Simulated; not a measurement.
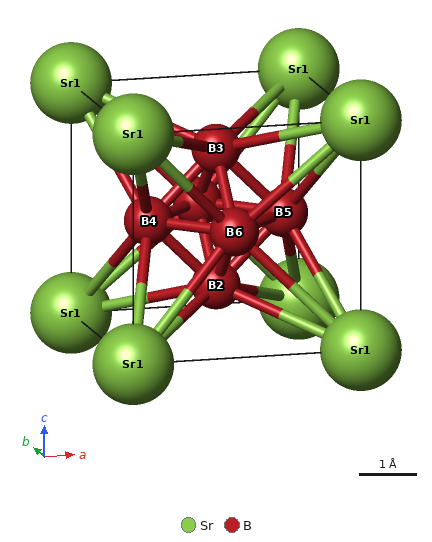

The input geometry (ball-and-stick view of the cell of the calculation, seen slightly off an axis; atoms are numbered from 1 in the order of the input).

# Single-point calculation, with input and output: SrB6

System: SrB6 (Pm-3m, 7 atoms in the cell).
Method: DFT, PBE, plane waves, PAW, no spin polarisation.

The structure derives from an entry of the Crystallography Open Database. Figures and captions count atoms from 1; the log counts them from 0 in places.

## Input
```yaml
crystal:
  lattice:
    - [4.2003447039, 0.0, 0.0]
    - [0.0, 4.2003447039, 0.0]
    - [0.0, 0.0, 4.2003447039]
  atoms:
    - { symbol: Sr, position: [0.0, 0.0, 0.0] }
    - { symbol: B, position: [0.5, 0.5, 0.2034904848] }
    - { symbol: B, position: [0.5, 0.5, 0.7965095152] }
    - { symbol: B, position: [0.2034904848, 0.5, 0.5] }
    - { symbol: B, position: [0.7965095152, 0.5, 0.5] }
    - { symbol: B, position: [0.5, 0.2034904848, 0.5] }
    - { symbol: B, position: [0.5, 0.7965095152, 0.5] }
basis:
  ecutwfc: 240.0
kpoints:
  mp_grid: { grid: [8, 8, 8] }
  band_path:
    path:
      - [[0.0, 0.0, 0.0], [0.0, 0.5, 0.0], [0.5, 0.5, 0.0], [0.0, 0.0, 0.0], [0.5, 0.5, 0.5], [0.0, 0.5, 0.0]]
      - [[0.5, 0.5, 0.5], [0.5, 0.5, 0.0]]
    npoints: 14
hamiltonian:
  xc: pbe
scf:
  occupations: { method: gaussian, width: 0.01 }
  n_extra_bands: 17
output:
  forces: true
  stress: true
  eigenvalues: true
  populations: true
  dos: { projected: true, de: 0.02, nscf_kmesh: { grid: [12, 12, 12] } }
  bader: true
  write_density: true
  write_potential: true
  elf: true
  volumetric_format: npy
```

Command:
```bash
dft run input.yaml --threads 1 --pin off --max-ram 2560MiB --backend cpu --events-out ev --progress --plain --runs-dir out
```

## What the program printed
```
Warning: basis.ecutwfc = 240 eV is below the records' recommended 420 eV, and the density's cutoff is lower with it unless basis.ecutrho_ratio is high enough to keep the records' density cutoff: compare with a run at a higher cutoff
scf.n_extra_bands = 17 over 14 filled bands (N_el = 28.0): the run solves 31 bands
Engine: dft, aarch64-unknown-linux-gnu
Pseudopotentials: kind: paw
Pseudopotential: Sr, paw, valence charge 10, recommended cutoff 420 eV (normal), Sr.paw
Pseudopotential: B, paw, valence charge 3, recommended cutoff 420 eV (normal), B.paw
Functional definition: PBE
  parameter kappa = 0.804
  parameter beta = 0.06672455060314922
  exchange = pbe_x(kappa = kappa, mu = beta*pi^2/3)
  correlation = pbe_c(beta = beta)
Crystal: 7 atoms, lattice volume = 74.106 Å³
Basis set: ecut = 240 eV, 619 PW (Γ), exchange–correlation on 48×48×48 points (8 copies of the dense FFT grid, shifted against one another)
Bands: 31, of which v1, the nominal top of the filled ones, is band 14 counted from 1 (13 counted from 0)
Symmetry: 48 space group operations
Space group: Pm-3m (ITA 221), of the structure as read, at distance tolerance 4.2e-5 Å
k-points: 35 of 512
Non-local potential: Sr, projectors of the file, l = 0: 3, l = 1: 2, l = 2: 2
Non-local potential: B, projectors of the file, l = 0: 2, l = 1: 2, l = 2: 1
PAW form: soft (Blöchl's): semilocal exchange-correlation on the pseudo side does not see the compensation charge
PAW one-centre angular grid: Sr, 110 points (default); XC on 64 Gauss nodes
PAW one-centre angular grid: B, 110 points (default); XC on 64 Gauss nodes
Initial density: superposition of atomic densities (neutral atoms: chi_scale 0, normalization atom), corrected by the library's trained network
Initial wavefunctions: pseudopotential atomic-orbital guess
Functional: x = pbe(κ = 0.804, μ = 0.2195149727645171), c = pbe(β = 0.06672455060314922)
SCF iter   1: F=—  HF=-4481.667118 eV  |F-HF|=—  |Δ(HF+E_count)|=         —  Δρ=6.77e-3  dr2=7.41e-3  ethr=1.77e-3  ⟨swp⟩=8.1  Hψ=5998  notcnv=0  defer=53
preconditioner: auto → Resta (q_TF=auto, 2.320 Å⁻¹)  ε∞=2.9  [insulator: Δε(μ)=0.070 eV  Ē_g=16.120 eV  σ=0.010 eV  W_gap=1.00  n_scr=18 (ndim 8)  ℏωp=22.0 eV  f_vac=0.000  D(μ)=0.00/eV (n_scr^D=0)  ε∞_Penn≈2.9]
SCF iter   2: F=—  HF=-4481.674676 eV  |F-HF|=—  |Δ(HF+E_count)|=   7.56e-3  Δρ=3.54e-3  dr2=1.91e-3  ethr=2.65e-5  ⟨swp⟩=2.9  Hψ=1995  notcnv=0  defer=366
SCF iter   3: F=—  HF=-4481.677640 eV  |F-HF|=—  |Δ(HF+E_count)|=   2.96e-3  Δρ=2.84e-4  dr2=6.94e-5  ethr=6.83e-6  ⟨swp⟩=2.0  Hψ=1298  notcnv=0  defer=366
SCF iter   4: F=—  HF=-4481.677611 eV  |F-HF|=—  |Δ(HF+E_count)|=   2.87e-5  Δρ=1.19e-4  dr2=8.12e-6  ethr=2.48e-7  ⟨swp⟩=2.5  Hψ=1047  notcnv=0  defer=366
iter 5 did not close the SCF: its close was put off for the readings that it lacked (scf_convergence_deferred on its scf_iter line)
SCF iter   5: F=-4481.677612 eV  HF=-4481.677612 eV  |F-HF|=1.36e-8  |Δ(HF+E_count)|=   7.74e-7  Δρ=1.20e-5  dr2=5.40e-8  ethr=2.90e-8  ⟨swp⟩=2.2  Hψ=1049  notcnv=0  defer=366
SCF iter   6: F=-4481.677612 eV  HF=-4481.677612 eV  |F-HF|=8.44e-9  |Δ(HF+E_count)|=   3.98e-8  Δρ=3.33e-6  dr2=1.30e-8  ethr=1.93e-10  ⟨swp⟩=11.9  Hψ=7865  notcnv=0
SCF 1 converged in 6 iterations: F = -4481.677612 eV  dr2 = 1.30e-8
  greatest PAW one-centre occupation: 0.985 electrons in one spin orbital (limit 2), on the Sr atom at site 0 (counted from 0), in its partial waves of l = 0
```

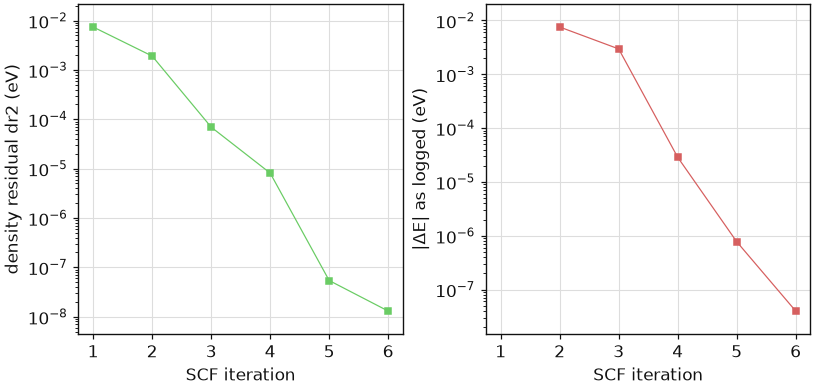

Convergence of the self-consistent field: density residual dr2 and size of the energy change against the SCF iteration. The residual falls at every step.

```
NSCF: frozen V_eff on 86 k-points
NSCF: frozen V_eff on 84 k-points
SCF converged after 6 iterations
Free energy (F): -4481.677612 eV
Harris-Foulkes:  -4481.677612 eV  (|F-HF|=8.44e-9)
Internal energy: -4481.677612 eV  (E = F + TS)
E sigma→0 (E₀):  -4481.677612 eV
Fermi energy:    8.862773 eV
--- Per-component energies (eV) ---
  E_band       = -29.035014
  E_kinetic    = 544.636403
  E_local      = -740.644675  (includes V_loc(G=0)·N_el)
  E_nonlocal   = 267.499426
  E_hartree    = 175.083396
  E_xc         = -369.310646
  E_vxc        = -395.113291  (∫ρ·V_xc dr)
  E_paw        = -3165.246188  (= ΣΔE_a)
  E_vpaw       = -55.579786  (= ΣTr[D̂ρ^β])
  E_aug_tail   = -0.000039  (compensation charges beyond the density's cutoff)
  E_ewald      = -1193.695289
  E_smearing   = -0.000000  (= −TS)
  E_closure    = 0.000000  (closes the sum)
  Σ components = -4481.677612   (vs F -4481.677612, Δ=0.00e0)
--- Forces (eV/Å), atoms counted from 1 ---
  atom   1  Sr     0.00000000     0.00000000    -0.00000000
  atom   2  B      0.00000000    -0.00000000    -0.00024749
  atom   3  B      0.00000000    -0.00000000     0.00024749
  atom   4  B     -0.00024749     0.00000000     0.00000000
  atom   5  B      0.00024749    -0.00000000     0.00000000
  atom   6  B     -0.00000000    -0.00024749    -0.00000000
  atom   7  B      0.00000000     0.00024749    -0.00000000
  max |Σ_I F_I| component: 4.05e-18 eV/Å
--- Stress (GPa, compression-positive) ---
       -0.001271      -0.000000       0.000000
       -0.000000      -0.001271       0.000000
        0.000000       0.000000      -0.001271
  P = ⅓ Tr σ = -0.0013 GPa (-0.013 kbar)
--- Band table (eV; the first three rows and the last of 35) ---
  k-point 0: bands = ["-25.8962", "-7.9182", "-7.9182", "-7.9182", "-5.3391", "2.3082", "2.5150", "2.5150", "2.5150", "3.6293", "3.6293", "8.5196", "8.5196", "8.5196", "11.6654", "11.6654", "11.6654", "12.9356", "12.9356", "15.3581", "15.3581", "15.3581", "15.5837", "16.5506", "16.5506", "16.5506", "22.4570", "22.4570", "22.4570", "22.8173", "22.8173"]
  k-point 1: bands = ["-25.8953", "-7.9658", "-7.9141", "-7.9141", "-5.2600", "1.4680", "2.5421", "2.5421", "2.7946", "3.6775", "4.3737", "8.1370", "8.1370", "8.5632", "10.8086", "12.1062", "12.1062", "13.0933", "13.9097", "14.9371", "14.9466", "14.9466", "15.1248", "17.2994", "17.3537", "17.3537", "20.6763", "22.4852", "22.4852", "22.7712", "23.4560"]
  k-point 2: bands = ["-25.8936", "-8.0721", "-7.9053", "-7.9053", "-5.0760", "0.5501", "2.6050", "2.6050", "2.9736", "3.7938", "5.6265", "7.4514", "7.4514", "8.6843", "9.7843", "12.5744", "12.5744", "13.4127", "14.3729", "14.6017", "15.0817", "15.0817", "15.3236", "18.0998", "18.5486", "18.6673", "18.6673", "22.5436", "22.5436", "22.5987", "22.9688"]
  k-point 34: bands = ["-25.8749", "-8.0413", "-8.0413", "-8.0413", "-4.5036", "0.4564", "0.4564", "0.4564", "5.1193", "5.1193", "5.1193", "7.8610", "7.8610", "7.8610", "14.1342", "14.2797", "15.5838", "15.5838", "15.5838", "15.7337", "15.7337", "16.6902", "16.6902", "16.6902", "17.2761", "17.2761", "17.2761", "18.1199", "18.1199", "19.1383", "19.1383"]
--- Löwdin populations: 7 sites ---
  site symbol       q [e]
     0     Sr      8.1082
     1      B      3.2861
     2      B      3.2861
     3      B      3.2861
     4      B      3.2861
     5      B      3.2861
     6      B      3.2861
  spilling = 0.006248 (of n_electrons = 28.000000)
--- Bader charges: 7 sites ---
  site symbol  charge [e]  shift [e]
     0     Sr      1.5191     0.0000
     1      B     -0.2532     0.0000
     2      B     -0.2532     0.0000
     3      B     -0.2532     0.0000
     4      B     -0.2532     0.0000
     5      B     -0.2532     0.0000
     6      B     -0.2532     0.0000
  estimated error of the sums over rays = 2.6e-4 e
```

## File bader_charges.tsv
```
# site	symbol	x_ang	y_ang	z_ang	partial_charge_e	electrons	volume_ang3	relative_density_drop	shared_charge_e	partial_wave_shift_e
# quadrature_error_electrons = 2.6e-4
0	Sr	0.0000	0.0000	0.0000	1.51907	36.48093	16.97	-	1.51907	0.00000
1	B	2.1002	2.1002	0.8547	-0.25318	5.25318	9.52	-	-0.25318	0.00000
2	B	2.1002	2.1002	3.3456	-0.25318	5.25318	9.52	-	-0.25318	0.00000
3	B	0.8547	2.1002	2.1002	-0.25317	5.25317	9.52	-	-0.25317	0.00000
4	B	3.3456	2.1002	2.1002	-0.25318	5.25318	9.52	-	-0.25318	0.00000
5	B	2.1002	0.8547	2.1002	-0.25317	5.25317	9.52	-	-0.25317	0.00000
6	B	2.1002	3.3456	2.1002	-0.25319	5.25319	9.52	-	-0.25319	0.00000
```

## Results in brief

- outcome: converged
- space group (tolerance 0.01 Å): Pm-3m (221)
- electrons treated: 28
- free energy: −4481.6776 eV
- Fermi energy: 8.863 eV
- gap on the k-point mesh: 0.07 eV
- gap on the band path: 0.00 eV
- pressure: 0.00 GPa
- largest force (length of the vector): under 0.001 eV/Å
- hardware: 1 thread of Arm Neoverse V2, 24 GiB of memory available, shared host
- wall time: 36 s
- peak memory: 0.3 GiB

## Remarks

These settings are looser than, or depart from, a standard set-up, so the numbers are not reference values for this system. The program warns: the cutoff is below the recommended one.
